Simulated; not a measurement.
# HC20: the cost of one run

Computed with an electronic-structure code (DFT LDA, scalar-relativistic, plane waves, PAW, unless a step's input says otherwise).

23 further runs of the same task are left out: 23 set aside as unsound or not needed. Runs told in other sessions of the task aren't counted.

## Step 1: The starting structure

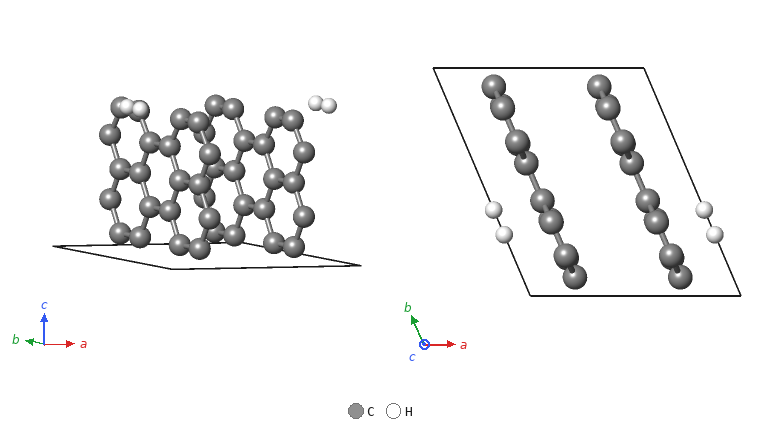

The starting structure, seen from the side (left, normal up) and from above (right) (carbon grey, hydrogen white; 1×1 surface cells, with atoms on the cell's edges repeated; the outline under the slab is one cell, and the vacuum is left out).

As a file:

```
CELL_PARAMETERS angstrom
7.20155 0.00000 0.00000
-3.31941 7.79078 0.00000
0.00000 0.00000 22.79168
ATOMIC_POSITIONS crystal
C 0.25011 0.16670 0.17550
C 0.25011 0.66670 0.17550
C 0.75011 0.16670 0.17550
C 0.75011 0.66670 0.17550
C 0.24989 0.33330 0.17550
C 0.24989 0.83330 0.17550
C 0.74989 0.33330 0.17550
C 0.74989 0.83330 0.17550
C 0.25011 0.41670 0.22913
C 0.25011 0.91670 0.22913
C 0.75011 0.41670 0.22913
C 0.75011 0.91670 0.22913
C 0.24989 0.08330 0.22913
C 0.24989 0.58330 0.22913
C 0.74989 0.08330 0.22913
C 0.74989 0.58330 0.22913
C 0.25005 0.16765 0.28273
C 0.25005 0.66765 0.28273
C 0.75005 0.16765 0.28273
C 0.75005 0.66765 0.28273
C 0.24995 0.33235 0.28273
C 0.24995 0.83235 0.28273
C 0.74995 0.33235 0.28273
C 0.74995 0.83235 0.28273
C 0.25006 0.41834 0.33654
C 0.25006 0.91834 0.33654
C 0.75006 0.41834 0.33654
C 0.75006 0.91834 0.33654
C 0.24994 0.08166 0.33654
C 0.24994 0.58166 0.33654
C 0.74994 0.08166 0.33654
C 0.74994 0.58166 0.33654
C 0.25019 0.17717 0.38574
C 0.25019 0.67717 0.38574
C 0.75019 0.17717 0.38574
C 0.75019 0.67717 0.38574
C 0.24981 0.32283 0.38574
C 0.24981 0.82283 0.38574
C 0.74981 0.32283 0.38574
C 0.74981 0.82283 0.38574
H 0.99981 0.26857 0.40548
H 0.99981 0.37709 0.40548
```

This is the geometry of the first run shown, built on a cell relaxed beforehand with the same method.

## Step 2: What is varied

Atoms count from 1 in the order of the input.

H2 lies flat over one site of a rigid substrate while its bond length and height are varied.

First coordinate, distance H41-H42: 8 values from 0.650 to 2.650 Å. Second coordinate, height of the H2 axis above the plane of C33: 9 values from 0.45 to 3.60 Å.

Nothing else is relaxed. Points are written as (first, second).

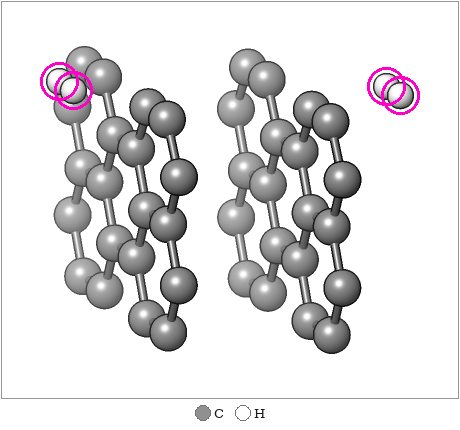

The geometry at (0.919 Å, 0.45 Å). Rings mark the moved atoms.

## Step 3: Grid point (0.919 Å, 0.45 Å)

A dipole layer in the vacuum cancels the field that periodic copies would set up if the slab's two faces differ.

Input file input.yaml:

```yaml
crystal:
  lattice:
    - [7.2015518731, 0.0, 0.0]
    - [-3.3194130427, 7.7907812636, 0.0]
    - [0.0, 0.0, 22.791683225]
  atoms:
    - { symbol: C, position: [0.250112901, 0.1667043003, 0.1755026147] }
    - { symbol: C, position: [0.250112901, 0.6667043003, 0.1755026147] }
    - { symbol: C, position: [0.7501129009, 0.1667043003, 0.1755026147] }
    - { symbol: C, position: [0.7501129009, 0.6667043003, 0.1755026147] }
    - { symbol: C, position: [0.249887099, 0.3332956997, 0.1755026147] }
    - { symbol: C, position: [0.249887099, 0.8332956997, 0.1755026147] }
    - { symbol: C, position: [0.749887099, 0.3332956997, 0.1755026147] }
    - { symbol: C, position: [0.749887099, 0.8332956997, 0.1755026147] }
    - { symbol: C, position: [0.250112901, 0.4167043003, 0.2291325538] }
    - { symbol: C, position: [0.250112901, 0.9167043003, 0.2291325538] }
    - { symbol: C, position: [0.7501129009, 0.4167043003, 0.2291325538] }
    - { symbol: C, position: [0.7501129009, 0.9167043003, 0.2291325538] }
    - { symbol: C, position: [0.249887099, 0.0832956997, 0.2291325538] }
    - { symbol: C, position: [0.2498870991, 0.5832956997, 0.2291325538] }
    - { symbol: C, position: [0.749887099, 0.0832956997, 0.2291325538] }
    - { symbol: C, position: [0.749887099, 0.5832956997, 0.2291325538] }
    - { symbol: C, position: [0.2500458055, 0.1676520614, 0.2827258575] }
    - { symbol: C, position: [0.2500458055, 0.6676520614, 0.2827258575] }
    - { symbol: C, position: [0.7500458055, 0.1676520614, 0.2827258575] }
    - { symbol: C, position: [0.7500458055, 0.6676520614, 0.2827258575] }
    - { symbol: C, position: [0.2499541945, 0.3323479386, 0.2827258575] }
    - { symbol: C, position: [0.2499541945, 0.8323479386, 0.2827258575] }
    - { symbol: C, position: [0.7499541945, 0.3323479386, 0.2827258575] }
    - { symbol: C, position: [0.7499541945, 0.8323479386, 0.2827258575] }
    - { symbol: C, position: [0.2500622594, 0.4183368654, 0.3365410697] }
    - { symbol: C, position: [0.2500622594, 0.9183368654, 0.3365410697] }
    - { symbol: C, position: [0.7500622594, 0.4183368654, 0.3365410697] }
    - { symbol: C, position: [0.7500622594, 0.9183368654, 0.3365410697] }
    - { symbol: C, position: [0.2499377406, 0.0816631346, 0.3365410697] }
    - { symbol: C, position: [0.2499377406, 0.5816631346, 0.3365410697] }
    - { symbol: C, position: [0.7499377406, 0.0816631346, 0.3365410697] }
    - { symbol: C, position: [0.7499377406, 0.5816631346, 0.3365410697] }
    - { symbol: C, position: [0.2501903787, 0.1771682769, 0.3857408485] }
    - { symbol: C, position: [0.2501903787, 0.6771682769, 0.3857408485] }
    - { symbol: C, position: [0.7501903787, 0.1771682769, 0.3857408485] }
    - { symbol: C, position: [0.7501903787, 0.6771682769, 0.3857408485] }
    - { symbol: C, position: [0.2498096213, 0.3228317231, 0.3857408485] }
    - { symbol: C, position: [0.2498096213, 0.8228317231, 0.3857408485] }
    - { symbol: C, position: [0.7498096213, 0.3228317231, 0.3857408485] }
    - { symbol: C, position: [0.7498096213, 0.8228317231, 0.3857408485] }
    - { symbol: H, position: [0.9998096213, 0.2685715476, 0.4054848926] }
    - { symbol: H, position: [0.9998096213, 0.3770918985, 0.4054848926] }
basis:
  ecutwfc: 420
kpoints:
  mp_grid: { grid: [4, 4, 1] }
hamiltonian:
  xc: lda
  pseudopotentials: { kind: paw, paw: { folder: soft_1 } }
scf:
  occupations: { method: gaussian, width: 0.05 }
output:
  forces: true
  eigenvalues: true
efield:
  axis: 3
  dipole_correction: true
  ramp_width: 0.04
```

Run with:

```sh
> dft run input.yaml --threads 4 --pin off --max-ram 12288MiB --backend cpu --events-out ev --progress --plain --runs-dir out
```

Q: Estimate wall time and peak memory on 4 threads of Arm Neoverse N1, shared host.

About 82 s, with a peak of 3.1 GiB.
